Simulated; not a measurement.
# Electron bands of SrTiO₃

Tausonite (SrTiO₃), cubic, space group Pm3̄m (No. 221), a = 3.905 Å. The plot shows bands calculated with the PBEsol functional (a plane-wave cutoff of 471 eV and 6 × 6 × 6 k-points). Dots are the computed points. Zero is the top of the valence band.

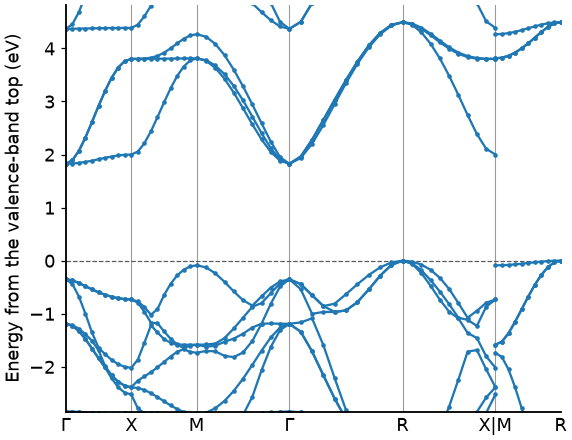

## Exercises

1. Where on the path is the highest filled state?
2. Where does the lowest empty state lie?
3. Is the gap on this path direct, and how large is it?

## Answers

1. At R.
2. At Γ.
3. Indirect, 1.83 eV; the smallest vertical gap is 2.18 eV.

Gaps from PBEsol tend to fall short of measured ones, often by a third or more.

Run time: 27 s on 4 threads of AMD EPYC 9B14 (Zen 4), shared host (SCF, optical response and bands, PBEsol, LAPW, SrTiO3, 5 atoms, k-mesh 6×6×6, cutoff 470.9 eV, dense mesh 10×10×10).
